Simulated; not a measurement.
## Run report: B₂O₃, single-point calculation

The run: single-point calculation of B₂O₃ (10 atoms in the cell). Method and program: DFT, r2SCAN, plane waves, PAW, no spin polarisation (unnamed code).

The structure derives from an entry of the Crystallography Open Database. Figures and captions count atoms from 1; the log counts them from 0 in places.

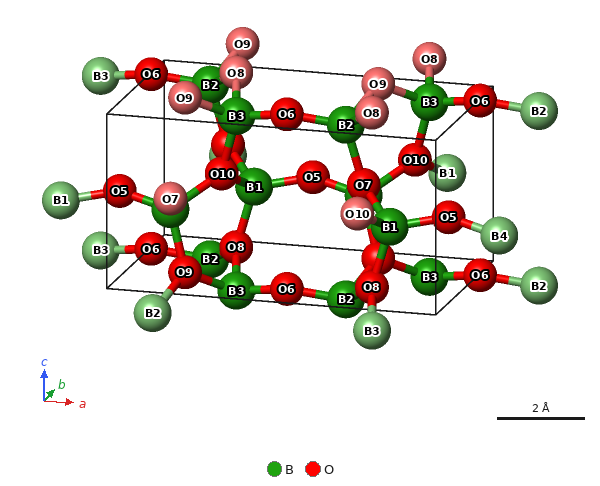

Figure 1. The structure as given in the input (ball-and-stick view of the cell 2 times as large as that of the calculation, set on its symmetry axes, seen slightly off an axis; neighbours outside the cell are drawn fainter; atoms are numbered from 1 in the order of the input).

## Key numbers

| quantity | value |
| --- | --- |
| outcome | converged |
| space group (tolerance 0.01 Å) | Cmc2₁ (36) |
| electrons treated | 48 |
| free energy | −4047.2247 eV |
| Fermi energy | 9.191 eV |
| gap on the k-point mesh | 8.76 eV |
| pressure | −9.19 GPa |
| largest force (length of the vector) | 0.031 eV/Å |
| hardware | 2 threads of Arm Neoverse V2, 24 GiB of memory available, shared host |
| wall time | 54 s (CPU time 1.8 min) |
| peak memory | 1.4 GiB |

## Notes

Settings chosen away from the usual ones: hamiltonian.pseudopotentials set to {"kind": "paw", "source": "jth"}; basis.ecutwfc removed. The cell is under a tension of 9.2 GPa at this level, so it is not at its equilibrium volume.

## Input
```yaml
crystal:
  lattice:
    - [3.9654569819, -2.3694784289, 0.0]
    - [3.9654569819, 2.3694784289, 0.0]
    - [0.0, 0.0, 4.2012087864]
  atoms:
    - { symbol: B, position: [0.9880160816, 0.6791302961, 0.5677136086] }
    - { symbol: B, position: [0.0119839184, 0.3208697039, 0.0677136086] }
    - { symbol: B, position: [0.6791302961, 0.9880160816, 0.0677136086] }
    - { symbol: B, position: [0.3208697039, 0.0119839184, 0.5677136086] }
    - { symbol: O, position: [0.2263549235, 0.7736450765, 0.5107579921] }
    - { symbol: O, position: [0.7736450765, 0.2263549235, 0.0107579921] }
    - { symbol: O, position: [0.0891057362, 0.3427407927, 0.4132073953] }
    - { symbol: O, position: [0.9108942638, 0.6572592073, 0.9132073953] }
    - { symbol: O, position: [0.3427407927, 0.0891057362, 0.9132073953] }
    - { symbol: O, position: [0.6572592073, 0.9108942638, 0.4132073953] }
kpoints:
  mp_grid: { grid: [6, 6, 6] }
hamiltonian:
  xc: r2scan
  pseudopotentials: { kind: paw, source: jth }
scf:
  occupations: { method: gaussian, width: 0.02 }
output:
  forces: true
  eigenvalues: true
  stress: true
```

Launch command:
```bash
dft run input.yaml --threads 2 --pin off --max-ram 5120MiB --backend cpu --events-out ev --progress --plain --runs-dir out
```

## The program's output
```
Warning: [file] the checks of this B dataset prove no rule for summing its radial tables, as where they were carried onto another mesh than they were made on, and Gregory's rule is taken, under which a leading mesh point left out moves its sums only by what lay on the interval it spanned. That does not make them correct, and they differ from Quantum ESPRESSO's on this file; a re-export a fraction of a mesh step off can move them. hamiltonian.pseudopotentials.radial_quadrature: simpson_from_first_knot sums it by `pw.x`'s rule; on a PAW file no value gives `pw.x`'s numbers. What more to know: hamiltonian.pseudopotentials.radial_quadrature, in the input reference
Warning: [file] the checks of this O dataset prove no rule for summing its radial tables, as where they were carried onto another mesh than they were made on, and Gregory's rule is taken, under which a leading mesh point left out moves its sums only by what lay on the interval it spanned. That does not make them correct, and they differ from Quantum ESPRESSO's on this file; a re-export a fraction of a mesh step off can move them. hamiltonian.pseudopotentials.radial_quadrature: simpson_from_first_knot sums it by `pw.x`'s rule; on a PAW file no value gives `pw.x`'s numbers. What more to know: hamiltonian.pseudopotentials.radial_quadrature, in the input reference
Engine: dft, aarch64-unknown-linux-gnu
Pseudopotentials: kind: paw
Pseudopotential: B, paw, valence charge 3, recommended cutoff 630 eV (normal), B.paw
Pseudopotential: O, paw, valence charge 6, recommended cutoff 1380 eV (normal), O.paw
Functional definition: r2SCAN
  parameter k0 = 0.174
  parameter k1 = 0.065
  parameter a1 = 4.9479
  exchange = r2scan_x(k0 = k0, k1 = k1, a1 = a1)
  correlation = r2scan_c
Crystal: 10 atoms, lattice volume = 78.950 Å³
Basis set: ecut = 1380 eV, 9151 PW (Γ), exchange–correlation on 240×240×216 points (64 copies of the dense FFT grid, shifted against one another)
Bands: 34, of which v1, the nominal top of the filled ones, is band 24 counted from 1 (23 counted from 0)
Symmetry: 4 space group operations
Space group: Cmc21 (ITA 36), of the structure as read, at distance tolerance 4.3e-5 Å
k-points: 52 of 216 (time reversal used)
Non-local potential: B, projectors of the file, l = 0: 2, l = 1: 2
Non-local potential: O, projectors of the file, l = 0: 2, l = 1: 2
PAW form: soft (Blöchl's): semilocal exchange-correlation on the pseudo side does not see the compensation charge
PAW frozen core: B, regenerated for the run's functional (the file was generated under x = pbe(κ = 0.804, μ = 0.2195149727645171), c = pbe(β = 0.06672455060314922))
PAW frozen core: O, regenerated for the run's functional (the file was generated under x = pbe(κ = 0.804, μ = 0.2195149727645171), c = pbe(β = 0.06672455060314922))
PAW one-centre angular grid: B, 302 points (default); XC on 160 Gauss nodes
PAW one-centre angular grid: O, 302 points (default); XC on 160 Gauss nodes
Initial density: superposition of atomic densities (chi_scale 0.1, normalization cell, long waves kept (reshape's long-wave potential 0.02 eV rms))
Initial wavefunctions: pseudopotential atomic-orbital guess
Functional: x = r2scan, c = r2scan; τ floored in thin density (d = 2e-4 eV/Å³)
SCF iter   1: F=—  HF=-4048.888107 eV  |F-HF|=—  |Δ(HF+E_count)|=         —  Δρ=1.31e-1  dr2=1.05e1  dr2_τ=3.47e0  ethr=3.10e-3  ⟨swp⟩=7.9  Hψ=11349  notcnv=0  defer=1
preconditioner: auto → Resta (q_TF=auto, 2.511 Å⁻¹)  ε∞=2.9  [insulator: Δε(μ)=9.746 eV  Ē_g=21.030 eV  σ=0.020 eV  W_gap=1.00  n_scr=20 (ndim 8)  ℏωp=29.0 eV  f_vac=0.022  D(μ)=0.00/eV (n_scr^D=0)  ε∞_Penn≈2.9]
SCF iter   2: F=—  HF=-4046.818260 eV  |F-HF|=—  |Δ(HF+E_count)|=    2.07e0  Δρ=4.84e-2  dr2=9.76e-1  dr2_τ=4.95e-1  ethr=3.10e-3  ⟨swp⟩=3.0  Hψ=4074  notcnv=0  defer=200
SCF iter   3: F=—  HF=-4047.168821 eV  |F-HF|=—  |Δ(HF+E_count)|=   3.51e-1  Δρ=2.20e-2  dr2=2.05e-1  dr2_τ=2.33e-2  ethr=2.03e-3  ⟨swp⟩=3.2  Hψ=2741  notcnv=0  defer=149
automatic band count: iteration 3 solves 33 bands in place of 34: the levels show a gap, and the empty bands left out lie too high to hold charge; the band table lists the bands solved (type scf.n_extra_bands for more)
SCF iter   4: F=—  HF=-4047.223238 eV  |F-HF|=—  |Δ(HF+E_count)|=   5.44e-2  Δρ=1.81e-3  dr2=1.05e-3  dr2_τ=3.25e-4  ethr=4.26e-4  ⟨swp⟩=3.9  Hψ=3398  notcnv=0  defer=150
SCF iter   5: F=—  HF=-4047.224767 eV  |F-HF|=—  |Δ(HF+E_count)|=   1.53e-3  Δρ=2.40e-4  dr2=3.63e-5  dr2_τ=1.57e-5  ethr=2.19e-6  ⟨swp⟩=2.0  Hψ=2945  notcnv=0  defer=151
SCF iter   6: F=—  HF=-4047.224717 eV  |F-HF|=—  |Δ(HF+E_count)|=   5.05e-5  Δρ=5.75e-5  dr2=1.72e-6  dr2_τ=2.61e-7  ethr=7.56e-8  ⟨swp⟩=2.1  Hψ=2749  notcnv=0  defer=99
automatic band count: iteration 6 solves 32 bands in place of 33: the levels show a gap, and the empty bands left out lie too high to hold charge; the band table lists the bands solved (type scf.n_extra_bands for more)
SCF iter   7: F=-4047.224719 eV  HF=-4047.224719 eV  |F-HF|=1.68e-8  |Δ(HF+E_count)|=   1.63e-6  Δρ=1.13e-5  dr2=7.06e-8  dr2_τ=1.65e-8  ethr=2.08e-10  ⟨swp⟩=12.8  Hψ=9829  notcnv=0
SCF 1 converged in 7 iterations: F = -4047.224719 eV  dr2 = 7.06e-8
  greatest PAW one-centre occupation: 0.714 electrons in one spin orbital (limit 2), on the O atom at site 5 (counted from 0), in its partial waves of l = 0
```

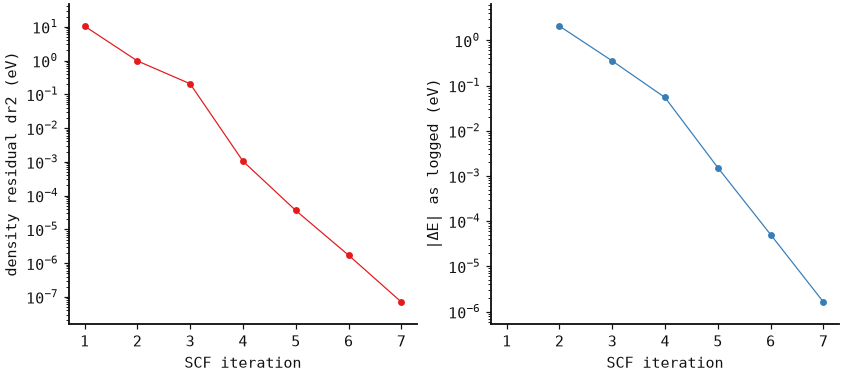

Figure 2. Convergence of the self-consistent field: density residual dr2 and size of the energy change against the SCF iteration. The residual falls at every step.

```
SCF converged after 7 iterations
Free energy (F): -4047.224719 eV
Harris-Foulkes:  -4047.224719 eV  (|F-HF|=1.68e-8)
Internal energy: -4047.224719 eV  (E = F + TS)
E sigma→0 (E₀):  -4047.224719 eV
Fermi energy:    9.191383 eV
--- Per-component energies (eV) ---
  E_band       = -171.322271
  E_kinetic    = 1452.702321
  E_local      = -2766.937719  (includes V_loc(G=0)·N_el)
  E_nonlocal   = 355.725632
  E_hartree    = 890.985511
  E_xc         = -609.354107
  E_vxc        = -880.945103  (∫ρ·V_xc dr)
  E_paw        = -1243.098879  (= ΣΔE_a)
  E_vpaw       = -172.222248  (= ΣTr[D̂ρ^β])
  E_aug_tail   = -0.000086  (compensation charges beyond the density's cutoff)
  E_vtau       = 58.379326  (kinetic-family band-sum trace: ∫τ·v_τ [+ j·A + Jᵃ·Aᵃ] dr)
  E_ewald      = -2126.982121
  E_core_change = -0.265271  (= ΣΔE_core)
  E_smearing   = -0.000000  (= −TS)
  E_closure    = -0.000000  (closes the sum)
  Σ components = -4047.224719   (vs F -4047.224719, Δ=0.00e0)
--- Forces (eV/Å), atoms counted from 1 ---
  atom   1  B      0.02582859    -0.01626408    -0.00538807
  atom   2  B     -0.02582859     0.01626408    -0.00538807
  atom   3  B      0.02582859     0.01626408    -0.00538807
  atom   4  B     -0.02582859    -0.01626408    -0.00538807
  atom   5  O      0.00000000     0.01316748     0.00473552
  atom   6  O      0.00000000    -0.01316748     0.00473552
  atom   7  O      0.00509340     0.00023876     0.00302571
  atom   8  O     -0.00509340    -0.00023876     0.00302571
  atom   9  O      0.00509340    -0.00023876     0.00302571
  atom  10  O     -0.00509340     0.00023876     0.00302571
  max |Σ_I F_I| component: 2.16e-5 eV/Å
--- Stress (GPa, compression-positive) ---
       -9.281154       0.000000       0.000000
        0.000000      -9.169559       0.000000
        0.000000       0.000000      -9.108451
  P = ⅓ Tr σ = -9.1864 GPa (-91.864 kbar)
--- Band table (eV; the first three rows and the last of 52) ---
  k-point 0: bands = ["-17.9880", "-15.2005", "-15.0788", "-14.8596", "-14.0989", "-13.9880", "-5.0287", "-4.9933", "-4.7160", "-2.8595", "-2.2554", "-1.8774", "-1.0949", "-0.7649", "0.0637", "0.8719", "2.8917", "2.9095", "3.1731", "3.3262", "3.5170", "4.1159", "4.5284", "4.7134", "13.5700", "14.8710", "15.4791", "15.8092", "16.1296", "16.8163", "17.6483", "18.0853"]
  k-point 1: bands = ["-17.8554", "-15.5023", "-15.0511", "-14.8601", "-14.0391", "-13.9795", "-5.1982", "-5.0239", "-4.5335", "-2.8692", "-2.1652", "-1.6274", "-1.0291", "-0.3912", "-0.1652", "0.6716", "2.7169", "2.9659", "3.1507", "3.1812", "3.7320", "3.8560", "4.5241", "4.7601", "14.0319", "14.9929", "15.5069", "15.6494", "15.9857", "16.8188", "17.3910", "17.7957"]
  k-point 2: bands = ["-17.4702", "-16.1617", "-14.9840", "-14.8723", "-13.9713", "-13.9610", "-5.5230", "-5.4848", "-3.3471", "-2.6979", "-1.9380", "-1.8496", "-0.6424", "-0.3423", "-0.0286", "0.1752", "2.4050", "2.5515", "3.0906", "3.1342", "3.8308", "4.0188", "4.5628", "4.8128", "14.6672", "14.7983", "15.0595", "15.3536", "16.2948", "16.6554", "17.6413", "17.7302"]
  k-point 51: bands = ["-16.4784", "-16.4784", "-15.2054", "-15.2054", "-14.3750", "-14.3750", "-4.6393", "-4.6393", "-2.9055", "-2.9055", "-1.0503", "-1.0503", "-0.9315", "-0.9315", "-0.0902", "-0.0902", "1.7606", "1.7606", "3.2082", "3.2082", "3.5139", "3.5139", "4.2810", "4.2810", "14.7522", "14.7522", "15.0613", "15.0613", "17.2038", "17.2038", "17.3415", "17.3415"]
```

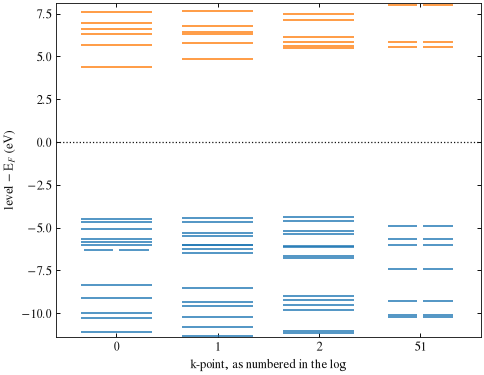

Figure 3. Kohn–Sham levels near the Fermi level (dotted) at the few k-points that the log prints; levels within 0.02 eV of each other stand side by side. Among these points the highest filled and lowest empty levels are 8.76 eV apart, which is the gap on the mesh.
